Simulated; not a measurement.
# AlGeH (triplet): PBE, r2SCAN, PBE0, B3LYP over vertical spin and charge gaps and displaced geometries, cc-pVDZ, part 2 of 3

Gaussian basis; cc-pVDZ, all electrons in the functionals. Earlier steps stand in the parts before.

### Step 15. r2SCAN, displaced geometry v2

File in.yaml:

```yaml
crystal:
  periodic: [false, false, false]
  atoms:
    - {symbol: Ge, position_ang: [0.084376, 0.005225, 2.120991]}
    - {symbol: Al, position_ang: [-0.080498, 0.013599, -0.255859]}
    - {symbol: H, position_ang: [-0.003878, -0.018825, -1.865132]}
basis:
  gaussian: {orbitals: cc-pVDZ}
magnetization: {spin_polarized: true, initial_magnetization: 2}
hamiltonian: {xc: {name: r2SCAN}}
output: {forces: true}
```

Started as:

```
> dft run in.yaml --threads 1 --pin off --events-out ev --progress --plain --max-ram 2393MiB
```

Log:

```text
Functional definition: r2SCAN
  name "r2SCAN"
  cite "Furness, Kaplan, Ning, Perdew & Sun, J. Phys. Chem. Lett. 11, 8208 (2020) doi:10.1021/acs.jpclett.0c02405"
  cite "Furness, Kaplan, Ning, Perdew & Sun, J. Phys. Chem. Lett. 11, 9248 (2020) doi:10.1021/acs.jpclett.0c03077"
  parent r2scan
  parameter k0 = 0.174
  parameter k1 = 0.065
  parameter a1 = 4.9479
  exchange = r2scan_x(k0 = k0, k1 = k1, a1 = a1)
  correlation = r2scan_c
553 factors; integrals over basis functions are off by at most 9.8e-4 eV
mean field evaluation 1: about -63127.0337 eV, gradient 7.0e0 eV
mean field evaluation 2: about -63126.6741 eV, gradient 9.0e0 eV
mean field evaluation 4: about -63127.5866 eV, gradient 5.4e-1 eV
mean field evaluation 8: about -63127.5912 eV, gradient 2.5e-2 eV
mean field evaluation 16: about -63127.5912 eV, gradient 9.1e-5 eV
mean field -63127.59123477 eV, -2319.8961884597 hartree, gradient 1.3e-5 eV, S^2 2.011632; 0 other end points of the search recorded, 0 dependent functions left out
the calculation of the forces begins
reference -63127.59124790 eV, -2319.8961889423 hartree; 24, 22 occupied and 26, 28 virtual orbitals, 553 factors
Total energy: -63127.59124790 eV, -2319.8961889423 hartree
Atom 0 at     0.084376     0.005225     2.120991 Å, force    -0.020457     0.005719     0.150223 eV/Å
Atom 1 at    -0.080498     0.013599    -0.255859 Å, force     0.066323    -0.015058    -0.155705 eV/Å
Atom 2 at    -0.003878    -0.018825    -1.865132 Å, force    -0.045866     0.009339     0.005482 eV/Å
Dipole moment:    -0.039297     0.004704    -0.308957 e Å
```

Wall time 5 s (1 thread of Arm Neoverse V1, shared host).

From the report: ⟨S²⟩ of the determinant 2.012 (pure triplet: 2.00).

From charge 0, triplet: +0.005 eV.

### Step 16. PBE0, charge 0, triplet

File in.yaml:

```yaml
crystal:
  periodic: [false, false, false]
  atoms:
    - {symbol: Ge, position_ang: [0.000000, 0.000000, 2.125993]}
    - {symbol: Al, position_ang: [0.000000, 0.000000, -0.262451]}
    - {symbol: H, position_ang: [0.000000, 0.000000, -1.863543]}
basis:
  gaussian: {orbitals: cc-pVDZ}
magnetization: {spin_polarized: true, initial_magnetization: 2}
hamiltonian: {xc: {name: PBE0}}
output: {orbitals: {seedname: orbitals}}
```

Launched as before.

Log (excerpt; [...] marks lines left out):

```text
Functional definition: PBE0
  name "PBE0"
  cite "Adamo & Barone, J. Chem. Phys. 110, 6158 (1999) doi:10.1063/1.478522"
  cite "Perdew, Burke & Ernzerhof, Phys. Rev. Lett. 77, 3865 (1996) doi:10.1103/PhysRevLett.77.3865"
  parent pbe
[...]
553 factors; integrals over basis functions are off by at most 1.0e-3 eV
[...]
mean field -63118.46690247 eV, -2319.5608754323 hartree, gradient 4.8e-5 eV, S^2 2.005063; 0 other end points of the search recorded, 0 dependent functions left out
reference -63118.46692838 eV, -2319.5608763845 hartree; 24, 22 occupied and 26, 28 virtual orbitals, 553 factors
Total energy: -63118.46692838 eV, -2319.5608763845 hartree
```

Wall time 2.2 s (1 thread of Arm Neoverse V1, shared host).

From the report: ⟨S²⟩ of the determinant 2.005 (pure triplet: 2.00).

### Step 17. PBE0, charge 0, singlet

in.yaml: that of step 16 with these lines changed.

```diff
@@ -8,4 +8,4 @@
   gaussian: {orbitals: cc-pVDZ}
-magnetization: {spin_polarized: true, initial_magnetization: 2}
+magnetization: {spin_polarized: true, initial_magnetization: 0}
 hamiltonian: {xc: {name: PBE0}}
-output: {orbitals: {seedname: orbitals}}
+output: {forces: true, orbitals: {seedname: orbitals}}
```

Same command.

Log:

```text
Functional definition: PBE0
  name "PBE0"
  cite "Adamo & Barone, J. Chem. Phys. 110, 6158 (1999) doi:10.1063/1.478522"
  cite "Perdew, Burke & Ernzerhof, Phys. Rev. Lett. 77, 3865 (1996) doi:10.1103/PhysRevLett.77.3865"
  parent pbe
  parameter a = 0.25
  parameter kappa = 0.804
  parameter beta = 0.06672455060314922
  exchange = (1 - a)*pbe_x(kappa = kappa, mu = beta*pi^2/3) + a*exact_x
  correlation = pbe_c(beta = beta)
553 factors; integrals over basis functions are off by at most 1.0e-3 eV
mean field evaluation 1: about -63117.2871 eV, gradient 5.1e0 eV
mean field evaluation 2: about -63117.3755 eV, gradient 4.4e0 eV
mean field evaluation 4: about -63117.5720 eV, gradient 2.8e-1 eV
mean field evaluation 8: about -63117.5843 eV, gradient 1.7e-2 eV
mean field evaluation 16: about -63117.6953 eV, gradient 7.3e-1 eV
mean field evaluation 32: about -63117.5352 eV, gradient 8.4e-1 eV
mean field evaluation 64: about -63118.2450 eV, gradient 3.6e-4 eV
mean field -63118.24497406 eV, -2319.5527197138 hartree, gradient 2.0e-5 eV, S^2 1.006533; 5 other end points of the search recorded, 0 dependent functions left out
the calculation of the forces begins
reference -63118.24499847 eV, -2319.5527206105 hartree; 23, 23 occupied and 27, 27 virtual orbitals, 553 factors
Total energy: -63118.24499847 eV, -2319.5527206105 hartree
Atom 0 at     0.000000     0.000000     2.125993 Å, force    -0.000000    -0.000000     0.133212 eV/Å
Atom 1 at     0.000000     0.000000    -0.262451 Å, force     0.000000     0.000000    -0.018665 eV/Å
Atom 2 at     0.000000     0.000000    -1.863543 Å, force     0.000000     0.000000    -0.114547 eV/Å
Dipole moment:    -0.000000     0.000000    -0.287268 e Å
```

It took 9.5 s on 1 thread of Arm Neoverse V1, shared host.

From the report: ⟨S²⟩ of the determinant 1.007 (pure singlet: 0.00). The determinant is far from a pure spin state, so its energy mixes those of several spin states (harmless only where they are near-degenerate, as at dissociation).

From charge 0, triplet: +0.222 eV.

### Step 18. PBE0, charge 0, quintet

in.yaml: that of step 17 with these lines changed.

```diff
@@ -8,3 +8,3 @@
   gaussian: {orbitals: cc-pVDZ}
-magnetization: {spin_polarized: true, initial_magnetization: 0}
+magnetization: {spin_polarized: true, initial_magnetization: 4}
 hamiltonian: {xc: {name: PBE0}}
```

Launched as before.

Log:

```text
Functional definition: PBE0
  name "PBE0"
  cite "Adamo & Barone, J. Chem. Phys. 110, 6158 (1999) doi:10.1063/1.478522"
  cite "Perdew, Burke & Ernzerhof, Phys. Rev. Lett. 77, 3865 (1996) doi:10.1103/PhysRevLett.77.3865"
  parent pbe
  parameter a = 0.25
  parameter kappa = 0.804
  parameter beta = 0.06672455060314922
  exchange = (1 - a)*pbe_x(kappa = kappa, mu = beta*pi^2/3) + a*exact_x
  correlation = pbe_c(beta = beta)
553 factors; integrals over basis functions are off by at most 1.0e-3 eV
mean field evaluation 1: about -63114.7335 eV, gradient 5.6e0 eV
mean field evaluation 2: about -63114.9945 eV, gradient 2.2e0 eV
mean field evaluation 4: about -63115.0448 eV, gradient 8.3e-1 eV
mean field evaluation 8: about -63115.0734 eV, gradient 6.2e-2 eV
mean field evaluation 16: about -63115.0735 eV, gradient 6.9e-5 eV
mean field evaluation 32: about -63115.4741 eV, gradient 1.4e-4 eV
mean field evaluation 64: about -63115.4764 eV, gradient 6.0e-2 eV
mean field -63115.47405684 eV, -2319.4508903840 hartree, gradient 8.3e-6 eV, S^2 6.003886; 6 other end points of the search recorded, 0 dependent functions left out
the calculation of the forces begins
reference -63115.47408361 eV, -2319.4508913679 hartree; 25, 21 occupied and 25, 29 virtual orbitals, 553 factors
Total energy: -63115.47408361 eV, -2319.4508913679 hartree
Atom 0 at     0.000000     0.000000     2.125993 Å, force    -0.000000    -0.000000     0.962418 eV/Å
Atom 1 at     0.000000     0.000000    -0.262451 Å, force     0.000000     0.000000    -1.316872 eV/Å
Atom 2 at     0.000000     0.000000    -1.863543 Å, force    -0.000000     0.000000     0.354454 eV/Å
Dipole moment:    -0.000000     0.000000     0.161724 e Å
```

Run time: 10 s. Hardware: 1 thread of Arm Neoverse V1, shared host.

From the report: ⟨S²⟩ of the determinant 6.004 (pure quintet: 6.00).

From charge 0, triplet: +2.993 eV.

### Step 19. PBE0, charge 1, doublet

in.yaml: that of step 18 with these lines changed.

```diff
@@ -8,4 +8,5 @@
   gaussian: {orbitals: cc-pVDZ}
-magnetization: {spin_polarized: true, initial_magnetization: 4}
+total_charge: 1
+magnetization: {spin_polarized: true, initial_magnetization: 1}
 hamiltonian: {xc: {name: PBE0}}
-output: {forces: true, orbitals: {seedname: orbitals}}
+output: {orbitals: {seedname: orbitals}}
```

The command is unchanged.

Log (excerpt; [...] marks lines left out):

```text
Functional definition: PBE0
  name "PBE0"
  cite "Adamo & Barone, J. Chem. Phys. 110, 6158 (1999) doi:10.1063/1.478522"
  cite "Perdew, Burke & Ernzerhof, Phys. Rev. Lett. 77, 3865 (1996) doi:10.1103/PhysRevLett.77.3865"
  parent pbe
[...]
553 factors; integrals over basis functions are off by at most 1.0e-3 eV
[...]
mean field -63110.83409415 eV, -2319.2803749003 hartree, gradient 1.8e-5 eV, S^2 0.752793; 1 other end points of the search recorded, 0 dependent functions left out
reference -63110.83412055 eV, -2319.2803758704 hartree; 23, 22 occupied and 27, 28 virtual orbitals, 553 factors
Total energy: -63110.83412055 eV, -2319.2803758704 hartree
```

Run time: 3.1 s. Hardware: 1 thread of Arm Neoverse V1, shared host.

From the report: ⟨S²⟩ of the determinant 0.753 (pure doublet: 0.75).

From charge 0, triplet: +7.633 eV.

### Step 20. PBE0, charge 1, quartet

in.yaml: that of step 19 with these lines changed.

```diff
@@ -9,3 +9,3 @@
 total_charge: 1
-magnetization: {spin_polarized: true, initial_magnetization: 1}
+magnetization: {spin_polarized: true, initial_magnetization: 3}
 hamiltonian: {xc: {name: PBE0}}
```

Launched as before.

Log (excerpt; [...] marks lines left out):

```text
Functional definition: PBE0
  name "PBE0"
  cite "Adamo & Barone, J. Chem. Phys. 110, 6158 (1999) doi:10.1063/1.478522"
  cite "Perdew, Burke & Ernzerhof, Phys. Rev. Lett. 77, 3865 (1996) doi:10.1103/PhysRevLett.77.3865"
  parent pbe
[...]
553 factors; integrals over basis functions are off by at most 1.0e-3 eV
[...]
mean field -63110.07521689 eV, -2319.2524866752 hartree, gradient 4.9e-5 eV, S^2 3.753606; 0 other end points of the search recorded, 0 dependent functions left out
reference -63110.07524521 eV, -2319.2524877159 hartree; 24, 21 occupied and 26, 29 virtual orbitals, 553 factors
Total energy: -63110.07524521 eV, -2319.2524877159 hartree
```

It took 2.3 s on 1 thread of Arm Neoverse V1, shared host.

From the report: ⟨S²⟩ of the determinant 3.754 (pure quartet: 3.75).

From charge 0, triplet: +8.392 eV.

### Step 21. PBE0, displaced geometry v1

File in.yaml:

```yaml
crystal:
  periodic: [false, false, false]
  atoms:
    - {symbol: Ge, position_ang: [-0.015433, -0.009008, 2.147633]}
    - {symbol: Al, position_ang: [-0.016266, -0.025151, -0.251964]}
    - {symbol: H, position_ang: [0.031698, 0.034159, -1.895669]}
basis:
  gaussian: {orbitals: cc-pVDZ}
magnetization: {spin_polarized: true, initial_magnetization: 2}
hamiltonian: {xc: {name: PBE0}}
output: {forces: true, orbitals: {seedname: orbitals}}
```

Launched as before.

Log:

```text
Functional definition: PBE0
  name "PBE0"
  cite "Adamo & Barone, J. Chem. Phys. 110, 6158 (1999) doi:10.1063/1.478522"
  cite "Perdew, Burke & Ernzerhof, Phys. Rev. Lett. 77, 3865 (1996) doi:10.1103/PhysRevLett.77.3865"
  parent pbe
  parameter a = 0.25
  parameter kappa = 0.804
  parameter beta = 0.06672455060314922
  exchange = (1 - a)*pbe_x(kappa = kappa, mu = beta*pi^2/3) + a*exact_x
  correlation = pbe_c(beta = beta)
553 factors; integrals over basis functions are off by at most 9.4e-4 eV
mean field evaluation 1: about -63118.1640 eV, gradient 5.2e0 eV
mean field evaluation 2: about -63118.3039 eV, gradient 3.8e0 eV
mean field evaluation 4: about -63118.4446 eV, gradient 2.9e-1 eV
mean field evaluation 8: about -63118.4606 eV, gradient 3.2e-2 eV
mean field evaluation 16: about -63118.4606 eV, gradient 1.7e-4 eV
mean field -63118.46059863 eV, -2319.5606437706 hartree, gradient 3.3e-5 eV, S^2 2.004982; 0 other end points of the search recorded, 0 dependent functions left out
the calculation of the forces begins
reference -63118.46062441 eV, -2319.5606447179 hartree; 24, 22 occupied and 26, 28 virtual orbitals, 553 factors
Total energy: -63118.46062441 eV, -2319.5606447179 hartree
Atom 0 at    -0.015433    -0.009008     2.147633 Å, force    -0.008335    -0.012105    -0.003100 eV/Å
Atom 1 at    -0.016266    -0.025151    -0.251964 Å, force     0.031481     0.043321    -0.373118 eV/Å
Atom 2 at     0.031698     0.034159    -1.895669 Å, force    -0.023146    -0.031217     0.376219 eV/Å
Dipole moment:    -0.004779    -0.008735    -0.290195 e Å
```

It took 2.7 s on 1 thread of Arm Neoverse V1, shared host.

From the report: ⟨S²⟩ of the determinant 2.005 (pure triplet: 2.00).

From charge 0, triplet: +0.006 eV.

### Step 22. PBE0, displaced geometry v2

File in.yaml:

```yaml
crystal:
  periodic: [false, false, false]
  atoms:
    - {symbol: Ge, position_ang: [0.084376, 0.005225, 2.120991]}
    - {symbol: Al, position_ang: [-0.080498, 0.013599, -0.255859]}
    - {symbol: H, position_ang: [-0.003878, -0.018825, -1.865132]}
basis:
  gaussian: {orbitals: cc-pVDZ}
magnetization: {spin_polarized: true, initial_magnetization: 2}
hamiltonian: {xc: {name: PBE0}}
output: {forces: true, orbitals: {seedname: orbitals}}
```

Launched as before.

Log:

```text
Functional definition: PBE0
  name "PBE0"
  cite "Adamo & Barone, J. Chem. Phys. 110, 6158 (1999) doi:10.1063/1.478522"
  cite "Perdew, Burke & Ernzerhof, Phys. Rev. Lett. 77, 3865 (1996) doi:10.1103/PhysRevLett.77.3865"
  parent pbe
  parameter a = 0.25
  parameter kappa = 0.804
  parameter beta = 0.06672455060314922
  exchange = (1 - a)*pbe_x(kappa = kappa, mu = beta*pi^2/3) + a*exact_x
  correlation = pbe_c(beta = beta)
553 factors; integrals over basis functions are off by at most 9.8e-4 eV
mean field evaluation 1: about -63118.1609 eV, gradient 5.3e0 eV
mean field evaluation 2: about -63118.3049 eV, gradient 3.8e0 eV
mean field evaluation 4: about -63118.4458 eV, gradient 2.9e-1 eV
mean field evaluation 8: about -63118.4619 eV, gradient 3.3e-2 eV
mean field evaluation 16: about -63118.4619 eV, gradient 1.6e-4 eV
mean field -63118.46191703 eV, -2319.5606922206 hartree, gradient 3.6e-5 eV, S^2 2.005155; 0 other end points of the search recorded, 0 dependent functions left out
the calculation of the forces begins
reference -63118.46194299 eV, -2319.5606931749 hartree; 24, 22 occupied and 26, 28 virtual orbitals, 553 factors
Total energy: -63118.46194299 eV, -2319.5606931749 hartree
Atom 0 at     0.084376     0.005225     2.120991 Å, force    -0.022549     0.006266     0.162022 eV/Å
Atom 1 at    -0.080498     0.013599    -0.255859 Å, force     0.072314    -0.016306    -0.159082 eV/Å
Atom 2 at    -0.003878    -0.018825    -1.865132 Å, force    -0.049765     0.010039    -0.002940 eV/Å
Dipole moment:    -0.038826     0.004643    -0.305656 e Å
```

It took 2.7 s on 1 thread of Arm Neoverse V1, shared host.

From the report: ⟨S²⟩ of the determinant 2.005 (pure triplet: 2.00).

From charge 0, triplet: +0.005 eV.

The fields below are evaluated on a grid from the run's orbitals.

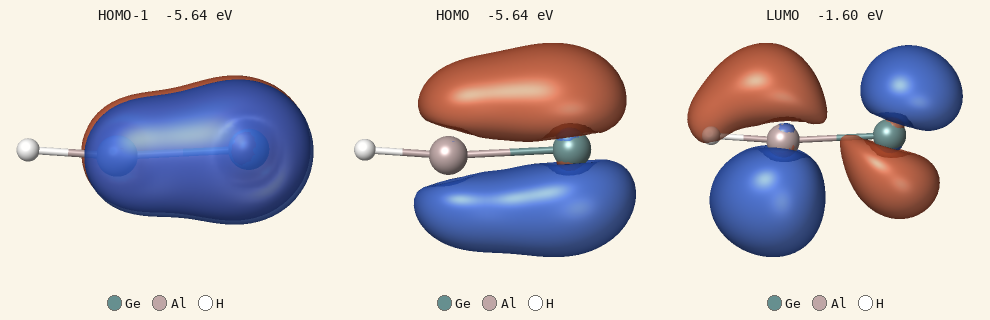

Frontier orbitals at PBE0/cc-pVDZ (alpha spin); each surface holds 70 % of the orbital's density, blue and red mark the sign.

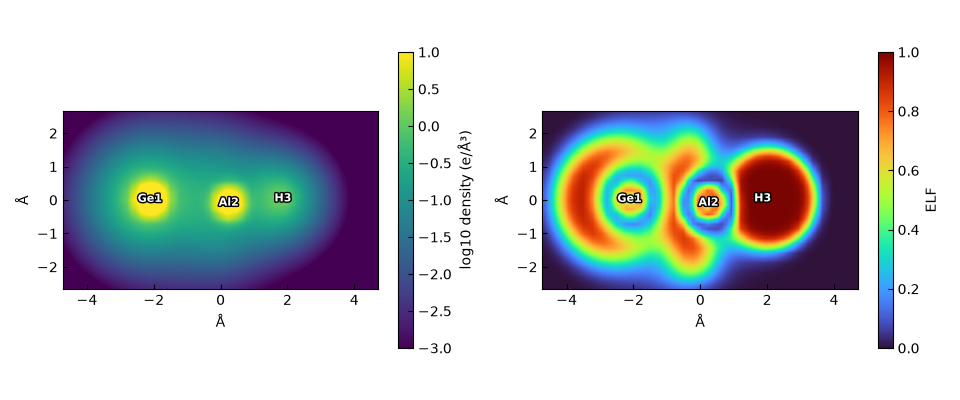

Density (left) and ELF (right) in a plane through or near 3 of the atoms.

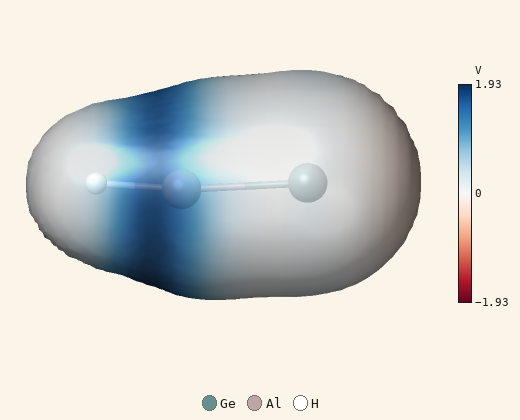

The potential that a unit positive charge feels on the 0.002 e/bohr³ surface, from -0.34 V near Ge1 to 1.93 V near Al2.

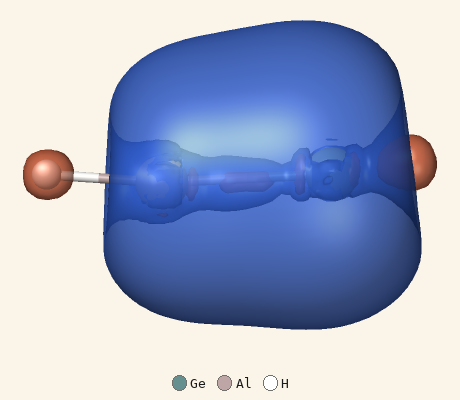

Spin density at ±0.01 e/Å³ (alpha excess blue, beta excess red).

### Step 23. B3LYP, charge 0, triplet

File in.yaml:

```yaml
crystal:
  periodic: [false, false, false]
  atoms:
    - {symbol: Ge, position_ang: [0.000000, 0.000000, 2.125993]}
    - {symbol: Al, position_ang: [0.000000, 0.000000, -0.262451]}
    - {symbol: H, position_ang: [0.000000, 0.000000, -1.863543]}
basis:
  gaussian: {orbitals: cc-pVDZ}
magnetization: {spin_polarized: true, initial_magnetization: 2}
hamiltonian: {xc: {name: B3LYP}}
```

Launched as before.

Log (excerpt; [...] marks lines left out):

```text
Functional definition: B3LYP
  name "B3LYP"
  cite "Stephens, Devlin, Chabalowski & Frisch, J. Phys. Chem. 98, 11623 (1994) doi:10.1021/j100096a001"
  cite "Becke, Phys. Rev. A 38, 3098 (1988) doi:10.1103/PhysRevA.38.3098"
  cite "Lee, Yang & Parr, Phys. Rev. B 37, 785 (1988) doi:10.1103/PhysRevB.37.785"
  cite "Vosko, Wilk & Nusair, Can. J. Phys. 58, 1200 (1980) doi:10.1139/p80-159"
[...]
553 factors; integrals over basis functions are off by at most 1.0e-3 eV
[...]
mean field -63130.54872982 eV, -2320.0048743980 hartree, gradient 4.5e-5 eV, S^2 2.002677; 0 other end points of the search recorded, 0 dependent functions left out
reference -63130.54893387 eV, -2320.0048818968 hartree; 24, 22 occupied and 26, 28 virtual orbitals, 553 factors
Total energy: -63130.54893387 eV, -2320.0048818968 hartree
```

Wall time 2.1 s (1 thread of Arm Neoverse V1, shared host).

From the report: ⟨S²⟩ of the determinant 2.003 (pure triplet: 2.00).

### Step 24. B3LYP, charge 0, singlet

in.yaml: that of step 23 with these lines changed.

```diff
@@ -8,3 +8,3 @@
   gaussian: {orbitals: cc-pVDZ}
-magnetization: {spin_polarized: true, initial_magnetization: 2}
+magnetization: {spin_polarized: true, initial_magnetization: 0}
 hamiltonian: {xc: {name: B3LYP}}
```

The command is unchanged.

Log (excerpt; [...] marks lines left out):

```text
Functional definition: B3LYP
  name "B3LYP"
  cite "Stephens, Devlin, Chabalowski & Frisch, J. Phys. Chem. 98, 11623 (1994) doi:10.1021/j100096a001"
  cite "Becke, Phys. Rev. A 38, 3098 (1988) doi:10.1103/PhysRevA.38.3098"
  cite "Lee, Yang & Parr, Phys. Rev. B 37, 785 (1988) doi:10.1103/PhysRevB.37.785"
  cite "Vosko, Wilk & Nusair, Can. J. Phys. 58, 1200 (1980) doi:10.1139/p80-159"
[...]
553 factors; integrals over basis functions are off by at most 1.0e-3 eV
[...]
mean field -63130.39179878 eV, -2319.9991072886 hartree, gradient 1.2e-5 eV, S^2 1.004212; 5 other end points of the search recorded, 0 dependent functions left out
reference -63130.39200243 eV, -2319.9991147727 hartree; 23, 23 occupied and 27, 27 virtual orbitals, 553 factors
Total energy: -63130.39200243 eV, -2319.9991147727 hartree
```

Wall time 9 s (1 thread of Arm Neoverse V1, shared host).

From the report: ⟨S²⟩ of the determinant 1.004 (pure singlet: 0.00). The determinant is far from a pure spin state, so its energy mixes those of several spin states (harmless only where they are near-degenerate, as at dissociation).

From charge 0, triplet: +0.157 eV.

### Step 25. B3LYP, charge 0, quintet

in.yaml: that of step 24 with these lines changed.

```diff
@@ -8,3 +8,3 @@
   gaussian: {orbitals: cc-pVDZ}
-magnetization: {spin_polarized: true, initial_magnetization: 0}
+magnetization: {spin_polarized: true, initial_magnetization: 4}
 hamiltonian: {xc: {name: B3LYP}}
```

The command is unchanged.

Log (excerpt; [...] marks lines left out):

```text
Functional definition: B3LYP
  name "B3LYP"
  cite "Stephens, Devlin, Chabalowski & Frisch, J. Phys. Chem. 98, 11623 (1994) doi:10.1021/j100096a001"
  cite "Becke, Phys. Rev. A 38, 3098 (1988) doi:10.1103/PhysRevA.38.3098"
  cite "Lee, Yang & Parr, Phys. Rev. B 37, 785 (1988) doi:10.1103/PhysRevB.37.785"
  cite "Vosko, Wilk & Nusair, Can. J. Phys. 58, 1200 (1980) doi:10.1139/p80-159"
[...]
553 factors; integrals over basis functions are off by at most 1.0e-3 eV
[...]
mean field -63127.28259016 eV, -2319.8848459795 hartree, gradient 1.6e-5 eV, S^2 6.002318; 7 other end points of the search recorded, 0 dependent functions left out
reference -63127.28278999 eV, -2319.8848533232 hartree; 25, 21 occupied and 25, 29 virtual orbitals, 553 factors
Total energy: -63127.28278999 eV, -2319.8848533232 hartree
```

Run time: 9.5 s. Hardware: 1 thread of Arm Neoverse V1, shared host.

From the report: ⟨S²⟩ of the determinant 6.002 (pure quintet: 6.00).

From charge 0, triplet: +3.266 eV.

### Step 26. B3LYP, charge 1, doublet

in.yaml: that of step 25 with these lines changed.

```diff
@@ -8,3 +8,4 @@
   gaussian: {orbitals: cc-pVDZ}
-magnetization: {spin_polarized: true, initial_magnetization: 4}
+total_charge: 1
+magnetization: {spin_polarized: true, initial_magnetization: 1}
 hamiltonian: {xc: {name: B3LYP}}
```

Same command.

Log (excerpt; [...] marks lines left out):

```text
Functional definition: B3LYP
  name "B3LYP"
  cite "Stephens, Devlin, Chabalowski & Frisch, J. Phys. Chem. 98, 11623 (1994) doi:10.1021/j100096a001"
  cite "Becke, Phys. Rev. A 38, 3098 (1988) doi:10.1103/PhysRevA.38.3098"
  cite "Lee, Yang & Parr, Phys. Rev. B 37, 785 (1988) doi:10.1103/PhysRevB.37.785"
  cite "Vosko, Wilk & Nusair, Can. J. Phys. 58, 1200 (1980) doi:10.1139/p80-159"
[...]
553 factors; integrals over basis functions are off by at most 1.0e-3 eV
[...]
mean field -63123.01422823 eV, -2319.7279865715 hartree, gradient 2.1e-5 eV, S^2 0.751753; 2 other end points of the search recorded, 0 dependent functions left out
reference -63123.01443377 eV, -2319.7279941250 hartree; 23, 22 occupied and 27, 28 virtual orbitals, 553 factors
Total energy: -63123.01443377 eV, -2319.7279941250 hartree
```

It took 3.5 s on 1 thread of Arm Neoverse V1, shared host.

From the report: ⟨S²⟩ of the determinant 0.752 (pure doublet: 0.75).

From charge 0, triplet: +7.535 eV.

[end of part 2 of 3]
